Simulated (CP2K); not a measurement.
# AlNi (Pm-3m) in CP2K: a series of runs

The runs below take AlNi through single point, with PBE+D3(BJ)+ATM, PBE, LDA.

All numbers are computed with CP2K 2026.2; they aren't measurements. Logs are shortened: lines on timing, memory, paths and dates and some standing lists are left out, and cuts for length are marked.

### Step 1. Starting point

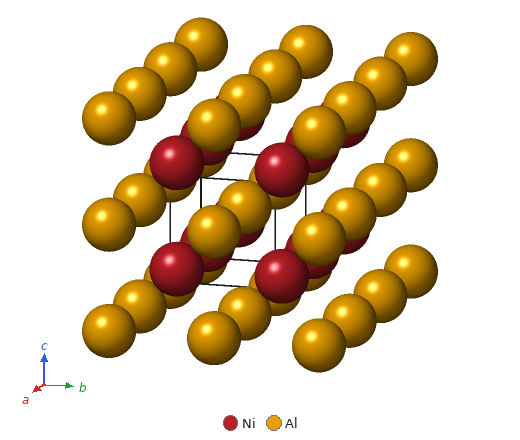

The structure, seen slightly off an axis (nickel red, aluminium amber).

### Step 2. Single point, PBE+D3(BJ)+ATM, collinear spin, ferromagnetic start

The input, alni_scf.inp:

```
&GLOBAL
  PROJECT alni_scf
  RUN_TYPE ENERGY_FORCE
  PRINT_LEVEL LOW
&END GLOBAL
&FORCE_EVAL
  METHOD QS
  STRESS_TENSOR ANALYTICAL
  &DFT
    BASIS_SET_FILE_NAME BASIS_MOLOPT_UCL
    BASIS_SET_FILE_NAME BASIS_MOLOPT_UZH
    POTENTIAL_FILE_NAME GTH_POTENTIALS
    UKS T
    MULTIPLICITY 2
    &MGRID
      CUTOFF 600
      REL_CUTOFF 60
      NGRIDS 4
    &END MGRID
    &QS
      METHOD GPW
      EPS_DEFAULT 1.0E-10
    &END QS
    &KPOINTS
      SCHEME MONKHORST-PACK 9 9 9
      GAMMA_CENTERED T
      SYMMETRY T
      SYMMETRY_BACKEND SPGLIB
    &END KPOINTS
    &SCF
      SCF_GUESS ATOMIC
      EPS_SCF 1.0E-6
      MAX_SCF 150
      ADDED_MOS 13 14
      CHOLESKY OFF
      EPS_EIGVAL 1.0E-7
      &DIAGONALIZATION ON
        ALGORITHM STANDARD
      &END DIAGONALIZATION
      &MIXING ON
        METHOD PULAY_MIXING
        ALPHA 0.4
        BETA 1.5
        NBUFFER 6
      &END MIXING
      &SMEAR ON
        METHOD FERMI_DIRAC
        ELECTRONIC_TEMPERATURE [K] 580.226
      &END SMEAR
    &END SCF
    &XC
      &XC_FUNCTIONAL PBE
      &END XC_FUNCTIONAL
      &VDW_POTENTIAL
        POTENTIAL_TYPE PAIR_POTENTIAL
        &PAIR_POTENTIAL
          TYPE DFTD3(BJ)
          REFERENCE_FUNCTIONAL PBE
          PARAMETER_FILE_NAME dftd3.dat
          R_CUTOFF 20
          CALCULATE_C9_TERM T
          REFERENCE_C9_TERM T
        &END PAIR_POTENTIAL
      &END VDW_POTENTIAL
    &END XC
    &PRINT
      &KPOINTS ON
      &END KPOINTS
      &MULLIKEN ON
      &END MULLIKEN
      &MO ON
        ENERGIES T
        OCCUPATION_NUMBERS T
        &EACH
          QS_SCF 0
        &END EACH
        ADD_LAST NUMERIC
      &END MO
    &END PRINT
  &END DFT
  &SUBSYS
    &CELL
      ABC 2.8810000000 2.8810000000 2.8810000000
      ALPHA_BETA_GAMMA 90.0000000000 90.0000000000 90.0000000000
      PERIODIC XYZ
    &END CELL
    &COORD
      SCALED
      Ni  0.5000000000 0.5000000000 0.5000000000
      Al  0.0000000000 0.0000000000 0.0000000000
    &END COORD
    &KIND Ni
      BASIS_SET TZVP-MOLOPT-SR-GTH-q18
      POTENTIAL GTH-PBE-q18
      MAGNETIZATION 1.0
    &END KIND
    &KIND Al
      BASIS_SET TZVP-MOLOPT-PBE-GTH-q3
      POTENTIAL GTH-PBE-q3
      POTENTIAL_FILE_NAME POTENTIAL_UZH
    &END KIND
    &PRINT
      &ATOMIC_COORDINATES ON
      &END ATOMIC_COORDINATES
      &CELL ON
      &END CELL
    &END PRINT
  &END SUBSYS
  &PRINT
    &FORCES ON
    &END FORCES
    &STRESS_TENSOR ON
    &END STRESS_TENSOR
  &END PRINT
&END FORCE_EVAL
```

Potentials or basis: GTH_POTENTIALS Ni GTH-PBE-q18; POTENTIAL_UZH Al GTH-PBE-q3; TZVP-MOLOPT-SR-GTH, TZVP-MOLOPT-PBE-GTH basis.

Run with:

```bash
$ OMP_NUM_THREADS=1 cp2k.psmp -i alni_scf.inp -o alni_scf.out
```

alni_scf.out:

```text

 CP2K| version string:                                       CP2K version 2026.2
 CP2K| Input file name                                              alni_scf.inp

 GLOBAL| Force Environment number                                              1
 GLOBAL| Basis set file name                                    BASIS_MOLOPT_UCL
 GLOBAL| Potential file name                                      GTH_POTENTIALS
 GLOBAL| MM Potential file name                                     MM_POTENTIAL
 GLOBAL| Coordinate file name                                      __STD_INPUT__
 GLOBAL| Method name                                                        CP2K
 GLOBAL| Project name                                                   alni_scf
 GLOBAL| Run type                                                   ENERGY_FORCE
 GLOBAL| FFT library                                                       FFTW3
 GLOBAL| Diagonalization library                                       ScaLAPACK
 GLOBAL| Cholesky decomposition library                                ScaLAPACK
 GLOBAL| DGEMM library                                                      BLAS
 GLOBAL| Direct generalized diagonalization requested                          F
 GLOBAL| Matrix multiplication library                                 ScaLAPACK
 GLOBAL| Global print level                                                  LOW
 GLOBAL| Total number of message passing processes                             1
 GLOBAL| Number of threads for this process                                    1
 GLOBAL| CPU model name                                                  UNKNOWN

 CELL| Volume [angstrom^3]:                                            23.912764
 CELL| Vector a [angstrom]:       2.881     0.000     0.000   |a| =     2.881000
 CELL| Vector b [angstrom]:       0.000     2.881     0.000   |b| =     2.881000
 CELL| Vector c [angstrom]:       0.000     0.000     2.881   |c| =     2.881000
 CELL| Angle (b,c), alpha [degree]:                                    90.000000
 CELL| Angle (a,c), beta  [degree]:                                    90.000000
 CELL| Angle (a,b), gamma [degree]:                                    90.000000
 CELL| Numerically orthorhombic:                                             YES
 CELL| Periodicity                                                           XYZ

 CELL_REF| Volume [angstrom^3]:                                        23.912764
 CELL_REF| Vector a [angstrom     2.881     0.000     0.000   |a| =     2.881000
 CELL_REF| Vector b [angstrom     0.000     2.881     0.000   |b| =     2.881000
 CELL_REF| Vector c [angstrom     0.000     0.000     2.881   |c| =     2.881000
 CELL_REF| Angle (b,c), alpha [degree]:                                90.000000
 CELL_REF| Angle (a,c), beta  [degree]:                                90.000000
 CELL_REF| Angle (a,b), gamma [degree]:                                90.000000
 CELL_REF| Numerically orthorhombic:                                         YES
 CELL_REF| Periodicity                                                       XYZ

[... 9 lines left out ...]

  Total number of            - Atomic kinds:                                   2
                             - Atoms:                                          2
                             - Shell sets:                                     2
                             - Shells:                                        18
                             - Primitive Cartesian functions:                 10
                             - Cartesian basis functions:                     59
                             - Spherical basis functions:                     52

  Maximum angular momentum of- Orbital basis functions:                        3
                             - Local part of the GTH pseudopotential:          2
                             - Non-local part of the GTH pseudopotential:      3

 MODULE QUICKSTEP: ATOMIC COORDINATES IN ANGSTROM

   Atom Kind Element         X             Y             Z       Z(eff)     Mass
      1    1 Ni   28      1.440500      1.440500      1.440500  18.0000  58.6934
      2    2 Al   13      0.000000      0.000000      0.000000   3.0000  26.9815

 SCF PARAMETERS         Density guess:                                    ATOMIC
                        --------------------------------------------------------
                        max_scf:                                             150
                        max_scf_history:                                       0
                        max_diis:                                              4
[... 5 lines left out ...]
                        --------------------------------------------------------
                        level_shift [a.u.]:                             0.000000
                        added MOs                                        13   14
                        --------------------------------------------------------
                        Mixing method:                              PULAY_MIXING
                                                charge density mixing in g-space
                        --------------------------------------------------------
                        Smear method:                                FERMI_DIRAC
[... 18 lines left out ...]
 BRILLOUIN| Number           Weight            X              Y              Z
 BRILLOUIN|     1           0.01097       -0.44444       -0.44444       -0.44444
 BRILLOUIN|     2           0.03292       -0.44444       -0.44444       -0.33333
 BRILLOUIN|     3           0.03292       -0.44444       -0.44444       -0.22222
 BRILLOUIN|     4           0.03292       -0.44444       -0.44444       -0.11111
 BRILLOUIN|     5           0.01646       -0.44444       -0.44444        0.00000
 BRILLOUIN|     6           0.03292       -0.44444       -0.33333       -0.33333
[... 27 lines left out ...]
 BRILLOUIN|    34           0.00823       -0.11111        0.00000        0.00000
 BRILLOUIN|    35           0.00137        0.00000        0.00000        0.00000
 *******************************************************************************

 Extrapolation method: initial_guess

 Spin 1

 Number of electrons:                                                         11
 Number of occupied orbitals:                                                 11
 Number of molecular orbitals:                                                24

 Spin 2

 Number of electrons:                                                         10
 Number of occupied orbitals:                                                 10
 Number of molecular orbitals:                                                24

 Number of orbital functions:                                                 52
 Number of independent orbital functions:                                     52

 SCF WAVEFUNCTION OPTIMIZATION

  Step     Update method      Time    Convergence         Total energy    Change
  ------------------------------------------------------------------------------
     1 NoMix/Diag. 0.40E+00    8.3     0.78715868      -172.0334607904 -1.72E+02
     2 Pulay/Diag. 0.40E+00    7.2     0.08435617      -168.7043498654  3.33E+00
     3 Pulay/Diag. 0.40E+00    7.3     0.02403465      -173.3269941708 -4.62E+00
     4 Pulay/Diag. 0.40E+00    7.1     0.01368042      -171.9937595639  1.33E+00
     5 Pulay/Diag. 0.40E+00    7.1     0.02809726      -171.5065860831  4.87E-01
     6 Pulay/Diag. 0.40E+00    7.1     0.00995175      -171.4236323842  8.30E-02
     7 Pulay/Diag. 0.40E+00    7.1     0.00225798      -171.4398057559 -1.62E-02
     8 Pulay/Diag. 0.40E+00    7.1     0.00193997      -171.4608898904 -2.11E-02
     9 Pulay/Diag. 0.40E+00    7.1     0.00008509      -171.4612259571 -3.36E-04
    10 Pulay/Diag. 0.40E+00    7.1     0.00005055      -171.4602157288  1.01E-03
    11 Pulay/Diag. 0.40E+00    7.1     0.00001294      -171.4602678944 -5.22E-05
    12 Pulay/Diag. 0.40E+00    7.1     0.00000208      -171.4602740736 -6.18E-06
    13 Pulay/Diag. 0.40E+00    7.1     0.00000097      -171.4602709056  3.17E-06

  *** SCF run converged in    13 steps ***

  Electronic density on regular grids:        -20.9999999996        0.0000000004
  Core density on regular grids:               20.9999999989       -0.0000000011
  Total charge density on r-space grids:       -0.0000000008
  Total charge density g-space grids:          -0.0000000008

  Overlap energy of the core charge distribution:               0.00000000000001
  Self energy of the core charge distribution:               -266.78095275581171
  Core Hamiltonian energy:                                     74.42366136651142
  Hartree energy:                                              38.75553427626718
  Exchange-correlation energy:                                -17.82833919145237
  Dispersion energy:                                           -0.02992976562795
  Electronic entropic energy:                                  -0.00024483544530
  Fermi energy:                                                 0.40281157585087

  Total energy:                                              -171.46027090555529
  Total energy (extrapolated to T->0):                       -171.46014848783264

 MO| ALPHA EIGENVALUES AND OCCUPATION NUMBERS FOR K POINT 1
 MO|
 MO|  Index      Eigenvalue [a.u.]        Eigenvalue [eV]             Occupation
 MO|      1              -3.487209             -94.891769               1.000000
 MO|      2              -1.893813             -51.533268               1.000000
 MO|      3              -1.893812             -51.533232               1.000000
 MO|      4              -1.893812             -51.533232               1.000000
 MO|      5               0.245042               6.667944               1.000000
 MO|      6               0.253845               6.907469               1.000000
[... 286 lines left out ...]
 MO|     23               1.565481              42.598909               0.000000
 MO|     24               1.655607              45.051366               0.000000
 MO| Sum:                                                              11.000000
 MO| E(Fermi):            0.402812 a.u.         10.961060 eV
 MO| Band gap:            0.042776 a.u.          1.163986 eV

 MO| ALPHA EIGENVALUES AND OCCUPATION NUMBERS FOR K POINT 6
 MO|
 MO|  Index      Eigenvalue [a.u.]        Eigenvalue [eV]             Occupation
 MO|      1              -3.487228             -94.892306               1.000000
 MO|      2              -1.893848             -51.534213               1.000000
 MO|      3              -1.893643             -51.528659               1.000000
 MO|      4              -1.893638             -51.528509               1.000000
 MO|      5               0.214484               5.836393               1.000000
 MO|      6               0.257670               7.011567               1.000000
[... 106 lines left out ...]
 MO|     23               1.567358              42.649986               0.000000
 MO|     24               1.661582              45.213951               0.000000
 MO| Sum:                                                              10.985280
 MO| E(Fermi):            0.402812 a.u.         10.961060 eV

 [... the levels of further k-points ...]

  Integrated spin density:                                         -0.0000000870
  Integrated absolute spin density:                                 0.0000003494

 !-----------------------------------------------------------------------------!
                     Mulliken Population Analysis

 #  Atom  Element  Kind  Atomic population (alpha,beta) Net charge  Spin moment
       1     Ni       1         9.192384     9.192383    -0.384767     0.000001
       2     Al       2         1.307616     1.307617     0.384767    -0.000001
 # Total charge and spin       10.500000    10.500000    -0.000000    -0.000000

 !-----------------------------------------------------------------------------!

 ENERGY| Total FORCE_EVAL ( QS ) energy [hartree]           -171.460271140602003

 FORCES| Atomic forces [hartree/bohr]
 FORCES|   Atom     x               y               z               |f|
 FORCES|      1  9.78142373E-07  9.78142393E-07  9.78142374E-07   1.69419230E-06
 FORCES|      2 -9.78140854E-07 -9.78140859E-07 -9.78140855E-07   1.69418966E-06
 FORCES| Sum     1.51877901E-12  1.53392596E-12  1.51928020E-12
 FORCES| Total atomic force                                       2.63966491E-12

 STRESS| Analytical stress tensor [bar]
 STRESS|                        x                   y                   z
 STRESS|      x       -3.10306319437E+04   4.58629653309E+00   4.58629586711E+00
 STRESS|      y        4.58629653309E+00  -3.10306331645E+04   4.58629720921E+00
 STRESS|      z        4.58629586711E+00   4.58629720921E+00  -3.10306149918E+04
 STRESS| 1/3 Trace                                            -3.10306267000E+04
 STRESS| Determinant                                          -2.98793820801E+13

 STRESS| Eigenvectors and eigenvalues of the analytical stress tensor [bar]
 STRESS|                        1                   2                   3
 STRESS| Eigenvalues  -3.10352188613E+04  -3.10352071368E+04  -3.10214541019E+04
 STRESS|      x          -0.694439554060     -0.429737941832      0.577129974189
 STRESS|      y           0.719130514734     -0.387080492376      0.577078846606
 STRESS|      z          -0.024596921241      0.815778152301      0.577841671821
```

Run time: 2.2 min. Hardware: 1 thread of Arm Neoverse V2, shared host; peak memory 0.43 GiB.

What came out:

```yaml
Free_energy: -4665.6713 eV
Pressure: -3.1 GPa
Net_moment: 0.00 μB per cell
Absolute_moment: 0.00 μB per cell
Mulliken_charges: Ni -0.38; Al +0.38 e
```

Caveat: Mulliken charges move with the basis; the basis of atomic orbitals isn't converged, which shifts pressures, moduli and gaps.

### Step 3. Single point, PBE, collinear spin, ferromagnetic start

Changes to alni_scf.inp since step 2:

```diff
@@ -17,3 +17,3 @@
       REL_CUTOFF 60
-      NGRIDS 4
+      NGRIDS 5
     &END MGRID
@@ -46,4 +46,4 @@
       &SMEAR ON
-        METHOD FERMI_DIRAC
-        ELECTRONIC_TEMPERATURE [K] 580.226
+        METHOD GAUSSIAN
+        SIGMA [eV] 0.1
       &END SMEAR
@@ -53,13 +53,2 @@
       &END XC_FUNCTIONAL
-      &VDW_POTENTIAL
-        POTENTIAL_TYPE PAIR_POTENTIAL
-        &PAIR_POTENTIAL
-          TYPE DFTD3(BJ)
-          REFERENCE_FUNCTIONAL PBE
-          PARAMETER_FILE_NAME dftd3.dat
-          R_CUTOFF 20
-          CALCULATE_C9_TERM T
-          REFERENCE_C9_TERM T
-        &END PAIR_POTENTIAL
-      &END VDW_POTENTIAL
     &END XC
@@ -82,4 +71,5 @@
     &CELL
-      ABC 2.8810000000 2.8810000000 2.8810000000
-      ALPHA_BETA_GAMMA 90.0000000000 90.0000000000 90.0000000000
+      A 2.8810000000 0.0000000000 0.0000000000
+      B 0.0000000000 2.8810000000 0.0000000000
+      C 0.0000000000 0.0000000000 2.8810000000
       PERIODIC XYZ
```

Potentials or basis: GTH_POTENTIALS Ni GTH-PBE-q18; POTENTIAL_UZH Al GTH-PBE-q3; TZVP-MOLOPT-SR-GTH, TZVP-MOLOPT-PBE-GTH basis.

Run with:

```bash
$ OMP_NUM_THREADS=1 cp2k.psmp -i alni_scf.inp -o alni_scf.out
```

It took 100 s on 1 thread of Arm Neoverse V2, shared host; peak memory 0.42 GiB.

The run converged. Its results:

| Property | Result |
| --- | --- |
| Free energy | -4664.8555 eV |
| Pressure | 2.1 GPa |
| Net moment | 0.00 μB per cell |
| Absolute moment | 0.00 μB per cell |
| Mulliken charges | Ni -0.38; Al +0.38 e |

Caveat: Mulliken charges move with the basis; the basis of atomic orbitals isn't converged, which shifts pressures, moduli and gaps.

### Step 4. Single point, LDA, collinear spin, ferromagnetic start

Changes to alni_scf.inp since step 3:

```diff
@@ -51,3 +51,7 @@
     &XC
-      &XC_FUNCTIONAL PBE
+      &XC_FUNCTIONAL
+        &LDA_X
+        &END LDA_X
+        &LDA_C_PW
+        &END LDA_C_PW
       &END XC_FUNCTIONAL
@@ -71,5 +75,4 @@
     &CELL
-      A 2.8810000000 0.0000000000 0.0000000000
-      B 0.0000000000 2.8810000000 0.0000000000
-      C 0.0000000000 0.0000000000 2.8810000000
+      ABC 2.8810000000 2.8810000000 2.8810000000
+      ALPHA_BETA_GAMMA 90.0000000000 90.0000000000 90.0000000000
       PERIODIC XYZ
@@ -83,3 +86,3 @@
       BASIS_SET TZVP-MOLOPT-SR-GTH-q18
-      POTENTIAL GTH-PBE-q18
+      POTENTIAL GTH-PADE-q18
       MAGNETIZATION 1.0
@@ -88,4 +91,3 @@
       BASIS_SET TZVP-MOLOPT-PBE-GTH-q3
-      POTENTIAL GTH-PBE-q3
-      POTENTIAL_FILE_NAME POTENTIAL_UZH
+      POTENTIAL GTH-PADE-q3
     &END KIND
```

Potentials or basis: GTH_POTENTIALS Ni GTH-PADE-q18, Al GTH-PADE-q3; TZVP-MOLOPT-SR-GTH, TZVP-MOLOPT-PBE-GTH basis.

Run with:

```bash
$ OMP_NUM_THREADS=1 cp2k.psmp -i alni_scf.inp -o alni_scf.out
```

Run time: 82 s. Hardware: 1 thread of Arm Neoverse V2, shared host; peak memory 0.41 GiB.

Results (log left out):

* Free energy: -4663.7077 eV
* Pressure: -10.2 GPa
* Net moment: 0.00 μB per cell
* Absolute moment: 0.00 μB per cell
* Mulliken charges: Ni -0.62; Al +0.62 e

Caveat: Mulliken charges move with the basis; the basis of atomic orbitals isn't converged, which shifts pressures, moduli and gaps.

### Step 5. Summary

| level | potentials or basis | smearing | NGRIDS | cutoff radius of the dispersion sum (A) | pressure (GPa) | moment (μB) |
| --- | --- | --- | --- | --- | --- | --- |
| PBE+D3(BJ)+ATM | GTH_POTENTIALS Ni GTH-PBE-q18; POTENTIAL_UZH Al GTH-PBE-q3; TZVP-MOLOPT-SR-GTH, TZVP-MOLOPT-PBE-GTH basis | fermi-dirac 0.05 eV | 4 | 20 | -3.1 | 0.00 |
| PBE | GTH_POTENTIALS Ni GTH-PBE-q18; POTENTIAL_UZH Al GTH-PBE-q3; TZVP-MOLOPT-SR-GTH, TZVP-MOLOPT-PBE-GTH basis | gaussian 0.1 eV | 5 | - | 2.1 | 0.00 |
| LDA | GTH_POTENTIALS Ni GTH-PADE-q18, Al GTH-PADE-q3; TZVP-MOLOPT-SR-GTH, TZVP-MOLOPT-PBE-GTH basis | gaussian 0.1 eV | 5 | - | -10.2 | 0.00 |

Alike in all rows: task single point; spin collinear, ferromagnetic start; cell as given; k mesh 9 × 9 × 9.

Caveats: the basis of atomic orbitals isn't converged, which shifts pressures, moduli and gaps.

Absolute energies hang on the potentials; compare differences alone.
